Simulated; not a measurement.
**CH4FMoNO2: one molecule under many settings**

Aim: run CH4FMoNO2 under a spread of inputs, and see what each costs and gives.

Method: the settings change from run to run; program: unnamed code, Gaussian basis.

**1. The molecule**

The structure was relaxed beforehand with PBE0-D4 in a triple-zeta def2 set. Mo takes a core potential in def2 sets; no spin-orbit term is included.

SMILES `C[N]=[Mo](=[O])([OH])[F]`, 10 atoms, charge 0, spin multiplicity 1.

Atoms are counted from 1 here; the program's logs count them from 0.

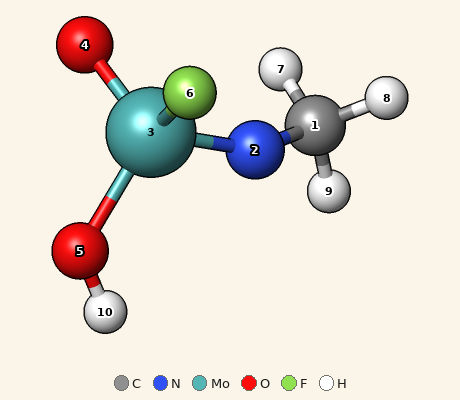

The geometry (carbon grey, nitrogen blue, molybdenum teal, oxygen red, fluorine green, hydrogen white); atoms are numbered from 1 in the order of the file.

Geometry (Å):

```mol
CH4FMoNO2
  3D, bonds by distance, orders not assigned

 10  9  0  0  0  0  0  0  0  0999 V2000
   -1.2189   -0.8327   -0.9479 C   0  0
   -0.4731    0.0737   -0.1490 N   0  0
    0.7399    0.3883    1.0259 Mo  0  0
    1.4210   -1.0890    1.4285 O   0  0
    2.0352    1.5060    0.2528 O   0  0
   -0.0779    1.1846    2.4977 F   0  0
   -0.8676   -1.8624   -0.8157 H   0  0
   -2.2786   -0.7804   -0.6794 H   0  0
   -1.1275   -0.5605   -2.0042 H   0  0
    1.9306    1.9210   -0.6059 H   0  0
  1  2  8  0
  2  3  8  0
  3  4  8  0
  3  5  8  0
  3  6  8  0
  1  7  8  0
  1  8  8  0
  1  9  8  0
  5 10  8  0
M  END
```

**2. LC-wPBE/def2-TZVPP**

Set apart from the defaults: high accuracy.

in.yaml reads:

```yaml
crystal:
  periodic: [false, false, false]
  atoms:
    - {symbol: C, position_ang: [-1.218873, -0.832699, -0.947866]}
    - {symbol: N, position_ang: [-0.473146, 0.073728, -0.148973]}
    - {symbol: Mo, position_ang: [0.739904, 0.388344, 1.025890]}
    - {symbol: O, position_ang: [1.421035, -1.089025, 1.428491]}
    - {symbol: O, position_ang: [2.035230, 1.505992, 0.252836]}
    - {symbol: F, position_ang: [-0.077940, 1.184631, 2.497721]}
    - {symbol: H, position_ang: [-0.867632, -1.862365, -0.815675]}
    - {symbol: H, position_ang: [-2.278579, -0.780391, -0.679405]}
    - {symbol: H, position_ang: [-1.127462, -0.560467, -2.004231]}
    - {symbol: H, position_ang: [1.930560, 1.921050, -0.605888]}
basis:
  gaussian: {orbitals: def2-TZVPP}
hamiltonian: {xc: {name: LC-wPBE}}
accuracy: high
```

Command:

```bash
$ dft run in.yaml --threads 8 --pin off --events-out ev --progress --plain --max-ram 18278MiB
```

What it wrote:

```text
Functional definition: LC-wPBE
  name "LC-wPBE"
  cite "Vydrov & Scuseria, J. Chem. Phys. 125, 234109 (2006) doi:10.1063/1.2409292"
  cite "Heyd & Scuseria, J. Chem. Phys. 120, 7274 (2004) doi:10.1063/1.1668634"
  cite "Ernzerhof & Perdew, J. Chem. Phys. 109, 3313 (1998) doi:10.1063/1.476928"
  cite "Perdew, Burke & Ernzerhof, Phys. Rev. Lett. 77, 3865 (1996) doi:10.1103/PhysRevLett.77.3865"
  parent pbe
  parameter omega = 0.4/bohr
  exchange = pbe_x_sr(omega) + exact_x_lr(omega)
  correlation = pbe_c
4732 factors; integrals over basis functions are off by at most 1.6e-7 eV
811 factors; integrals over basis functions are off by at most 2.4e-9 eV
mean field evaluation 1: about -11243.5104 eV, gradient 1.1e2 eV
mean field evaluation 2: about -11161.4672 eV, gradient 2.6e2 eV
mean field evaluation 4: about -11261.6321 eV, gradient 1.7e1 eV
mean field evaluation 8: about -11262.0771 eV, gradient 5.9e-1 eV
mean field evaluation 16: about -11262.0730 eV, gradient 2.1e-3 eV
mean field evaluation 32: about -11262.0730 eV, gradient 1.0e-7 eV
mean field -11262.07300042 eV, -413.8735490582 hartree, gradient 5.9e-8 eV, S^2 0.000000; 0 other end points of the search recorded, 0 dependent functions left out
reference -11262.07300042 eV, -413.8735490582 hartree; 28, 28 occupied and 239, 239 virtual orbitals, 4732 factors
Total energy: -11262.07300042 eV, -413.8735490582 hartree
```

It took 10 s on 8 threads of Arm Neoverse V2, shared host; peak memory 2.2 GiB.

**3. rPW86-PBE/def2-TZVPD**

Options: a grid of angular degree 23, finite nuclei, D3(BJ) dispersion.

Edit in.yaml of step 2 so:

```diff
@@ -14,4 +14,4 @@
 basis:
-  gaussian: {orbitals: def2-TZVPP}
-hamiltonian: {xc: {name: LC-wPBE}}
-accuracy: high
+  gaussian: {orbitals: def2-TZVPD, final_grid: {core_spheres: 8, valence_spheres: 7, degree: 23}, nuclear_model: gaussian}
+hamiltonian: {xc: {name: rPW86-PBE}, dispersion: d3bj}
+output: {forces: true}
```

The command is unchanged.

What it wrote, shortened:

```text
Functional definition: rPW86-PBE
  name "rPW86-PBE"
  cite "Murray, Lee & Langreth, J. Chem. Theory Comput. 5, 2754 (2009) doi:10.1021/ct900365q"
  cite "Perdew, Burke & Ernzerhof, Phys. Rev. Lett. 77, 3865 (1996) doi:10.1103/PhysRevLett.77.3865"
  parent pbe
[...]
1430 factors; their error is unknown
[...]
mean field -11289.32193308 eV, -414.8749288635 hartree, gradient 3.2e-5 eV, S^2 0.000000; 0 other end points of the search recorded, 0 dependent functions left out
[...]
reference -11289.32207714 eV, -414.8749341575 hartree; 28, 28 occupied and 242, 242 virtual orbitals, 1430 factors
Total energy: -11289.55151462 eV, -414.8833658294 hartree
Atom 0 at    -1.218873    -0.832699    -0.947866 Å, force    -0.151749    -0.135047    -0.155862 eV/Å
Atom 1 at    -0.473146     0.073728    -0.148973 Å, force    -0.976322    -0.048379    -0.915566 eV/Å
Atom 2 at     0.739904     0.388344     1.025890 Å, force     0.062087     1.114548     0.304123 eV/Å
Atom 3 at     1.421035    -1.089025     1.428491 Å, force     0.870891    -1.859067     0.519085 eV/Å
Atom 4 at     2.035230     1.505992     0.252836 Å, force     0.831507     0.405459     0.033331 eV/Å
Atom 5 at    -0.077940     1.184631     2.497721 Å, force    -0.461253     0.439742     0.849958 eV/Å
Atom 6 at    -0.867632    -1.862365    -0.815675 Å, force     0.028033    -0.157400     0.001412 eV/Å
Atom 7 at    -2.278579    -0.780391    -0.679405 Å, force    -0.153437    -0.021780     0.012103 eV/Å
Atom 8 at    -1.127462    -0.560467    -2.004231 Å, force    -0.005043     0.010718    -0.152805 eV/Å
Atom 9 at     1.930560     1.921050    -0.605888 Å, force    -0.044714     0.251205    -0.495779 eV/Å
Dipole moment:    -0.268017     0.098823    -0.701981 e Å
```

Wall time 1.7 s (8 threads of Arm Neoverse V2, shared host).

Largest force 2.118 eV/Å, dipole 3.64 D.

**4. wB97/ANO-RCC-VTZP**

Options: relativity set to scalar, the search for lower states set to full.

Edit in.yaml of step 3 so:

```diff
@@ -14,4 +14,5 @@
 basis:
-  gaussian: {orbitals: def2-TZVPD, final_grid: {core_spheres: 8, valence_spheres: 7, degree: 23}, nuclear_model: gaussian}
-hamiltonian: {xc: {name: rPW86-PBE}, dispersion: d3bj}
+  gaussian: {orbitals: ANO-RCC-VTZP}
+hamiltonian: {xc: {name: wB97}, pseudopotentials: {relativity: scalar}}
+scf: {lower_state_search: full}
 output: {forces: true}
```

Launched as before.

What it wrote, shortened:

```text
Functional definition: wB97
  name "wB97"
  cite "Chai & Head-Gordon, J. Chem. Phys. 128, 084106 (2008) doi:10.1063/1.2834918"
  cite "Becke, J. Chem. Phys. 107, 8554 (1997) doi:10.1063/1.475007"
[...]
  # The coefficients of nought are those of the uniform gas.
[...]
      + integral(e_c_pw_opposite_spin*poly(b97_u_opposite, 1, cos1, cos2, cos3, cos4))
1916 factors; their error is unknown
593 factors; integrals over basis functions are off by at most 2.6e-5 eV
[...]
mean field -119587.85834063 eV, -4394.7727344565 hartree, gradient 7.5e-5 eV, S^2 0.000000; 3 other end points of the search recorded, 0 dependent functions left out
[...]
reference -119587.85832041 eV, -4394.7727337134 hartree; 42, 42 occupied and 232, 232 virtual orbitals, 1916 factors
Total energy: -119587.85832041 eV, -4394.7727337134 hartree
Relativity: scalar
Atom 0 at    -1.218873    -0.832699    -0.947866 Å, force    -0.266696    -0.329563    -0.289441 eV/Å
Atom 1 at    -0.473146     0.073728    -0.148973 Å, force     0.780299     0.487268     0.812547 eV/Å
Atom 2 at     0.739904     0.388344     1.025890 Å, force    -0.369697    -1.120582    -0.582727 eV/Å
Atom 3 at     1.421035    -1.089025     1.428491 Å, force    -0.284179     0.663560    -0.134946 eV/Å
Atom 4 at     2.035230     1.505992     0.252836 Å, force     0.102629     0.161861    -0.116102 eV/Å
Atom 5 at    -0.077940     1.184631     2.497721 Å, force    -0.051172     0.120131     0.184508 eV/Å
Atom 6 at    -0.867632    -1.862365    -0.815675 Å, force    -0.003187     0.030601     0.005914 eV/Å
Atom 7 at    -2.278579    -0.780391    -0.679405 Å, force     0.048166    -0.000417    -0.001889 eV/Å
Atom 8 at    -1.127462    -0.560467    -2.004231 Å, force     0.006444    -0.007006     0.047721 eV/Å
Atom 9 at     1.930560     1.921050    -0.605888 Å, force     0.037393    -0.005854     0.074414 eV/Å
Dipole moment:    -0.297813     0.085129    -0.742484 e Å
```

Run time: 28 s. Hardware: 8 threads of Arm Neoverse V2, shared host; peak memory 1.8 GiB.

Largest force 1.316 eV/Å, dipole 3.86 D.

**5. PBE0-DH/ANO-RCC-VTZP**

Set apart from the defaults: unrestricted orbitals, a grid of angular degree 11.

Edit in.yaml of step 4 so:

```diff
@@ -14,5 +14,4 @@
 basis:
-  gaussian: {orbitals: ANO-RCC-VTZP}
-hamiltonian: {xc: {name: wB97}, pseudopotentials: {relativity: scalar}}
-scf: {lower_state_search: full}
-output: {forces: true}
+  gaussian: {orbitals: ANO-RCC-VTZP, final_grid: {core_spheres: 5, valence_spheres: 4, degree: 11}}
+magnetization: {spin_polarized: true, initial_magnetization: 0}
+hamiltonian: {xc: {name: PBE0-DH}}
```

Launched as before.

What it wrote, shortened:

```text
Functional definition: PBE0-DH
  name "PBE0-DH"
  cite "Brémond & Adamo, J. Chem. Phys. 135, 024106 (2011) doi:10.1063/1.3604569"
  cite "Perdew, Burke & Ernzerhof, Phys. Rev. Lett. 77, 3865 (1996) doi:10.1103/PhysRevLett.77.3865"
[...]
1749 factors; integrals over basis functions are off by at most 1.2e-3 eV
[...]
mean field -119550.86800921 eV, -4393.4133648496 hartree, gradient 5.6e-6 eV, S^2 0.000000; 3 other end points of the search recorded, 0 dependent functions left out
19 core orbitals not correlated: weight in the atoms' cores, before any rotation towards them, 1.000 or more for the frozen orbitals, at most 0.000 for the correlated occupied ones
reference -119550.86804578 eV, -4393.4133661934 hartree; 23, 23 occupied and 232, 232 virtual orbitals, 1749 factors
second order -60.43847515 eV of doubles, -0.00000000 eV of singles
Total energy: -119558.42285517 eV, -4393.6910003178 hartree
Relativity: scalar
```

It took 21 s on 8 threads of Arm Neoverse V2, shared host; peak memory 1.9 GiB.

⟨S²⟩ 0.000.

**6. wB97/x2c-TZVPPall**

This run has charge +1, multiplicity 2, atoms shaken by 0.08 Å, a grid of angular degree 47.

in.yaml reads:

```yaml
crystal:
  periodic: [false, false, false]
  atoms:
    - {symbol: C, position_ang: [-1.297445, -0.846480, -1.016672]}
    - {symbol: N, position_ang: [-0.701906, 0.190732, -0.167447]}
    - {symbol: Mo, position_ang: [0.819274, 0.427824, 1.020779]}
    - {symbol: O, position_ang: [1.488150, -1.025900, 1.466484]}
    - {symbol: O, position_ang: [2.086780, 1.475400, 0.291323]}
    - {symbol: F, position_ang: [0.038054, 1.230649, 2.625711]}
    - {symbol: H, position_ang: [-0.804661, -1.919424, -0.866697]}
    - {symbol: H, position_ang: [-2.487108, -0.780518, -0.674679]}
    - {symbol: H, position_ang: [-0.928102, -0.365971, -2.023865]}
    - {symbol: H, position_ang: [1.831919, 2.017236, -0.557869]}
basis:
  gaussian: {orbitals: x2c-TZVPPall, final_grid: {core_spheres: 20, valence_spheres: 16, degree: 47}}
total_charge: 1
magnetization: {spin_polarized: true, initial_magnetization: 1}
hamiltonian: {xc: {name: wB97}}
output: {forces: true}
```

The command is unchanged.

What it wrote, shortened:

```text
Functional definition: wB97
  name "wB97"
  cite "Chai & Head-Gordon, J. Chem. Phys. 128, 084106 (2008) doi:10.1063/1.2834918"
  cite "Becke, J. Chem. Phys. 107, 8554 (1997) doi:10.1063/1.475007"
[...]
  # The coefficients of nought are those of the uniform gas.
[...]
      + integral(e_c_pw_opposite_spin*poly(b97_u_opposite, 1, cos1, cos2, cos3, cos4))
1560 factors; their error is unknown
432 factors; integrals over basis functions are off by at most 3.8e-5 eV
[...]
mean field -119578.50301606 eV, -4394.4289326195 hartree, gradient 6.3e-6 eV, S^2 0.827177; 4 other end points of the search recorded, 0 dependent functions left out
[...]
reference -119578.50299971 eV, -4394.4289320190 hartree; 42, 41 occupied and 248, 249 virtual orbitals, 1560 factors
Total energy: -119578.50299971 eV, -4394.4289320190 hartree
Relativity: scalar
Atom 0 at    -1.297445    -0.846480    -1.016672 Å, force    -0.862537     1.540490     1.110831 eV/Å
Atom 1 at    -0.701906     0.190732    -0.167447 Å, force     2.201438    -2.183842     1.101795 eV/Å
Atom 2 at     0.819274     0.427824     1.020779 Å, force    -2.410411    -0.878077     2.901894 eV/Å
Atom 3 at     1.488150    -1.025900     1.466484 Å, force    -1.288229     2.140755    -0.894337 eV/Å
Atom 4 at     2.086780     1.475400     0.291323 Å, force    -0.804153     1.327180    -2.835923 eV/Å
Atom 5 at     0.038054     1.230649     2.625711 Å, force     1.394756    -1.251599    -2.720554 eV/Å
Atom 6 at    -0.804661    -1.919424    -0.866697 Å, force    -0.930534     2.276920    -0.245145 eV/Å
Atom 7 at    -2.487108    -0.780518    -0.674679 Å, force     3.094907    -0.592017    -1.756828 eV/Å
Atom 8 at    -0.928102    -0.365971    -2.023865 Å, force    -1.429920    -1.430520     1.040146 eV/Å
Atom 9 at     1.831919     2.017236    -0.557869 Å, force     1.034682    -0.949289     2.298121 eV/Å
Dipole moment:    -0.406684    -0.100914    -1.338079 e Å
```

Wall time 29 s (8 threads of Arm Neoverse V2, shared host); peak memory 1.6 GiB.

Largest force 3.873 eV/Å, ⟨S²⟩ 0.827.

[end of part 1 of 2]
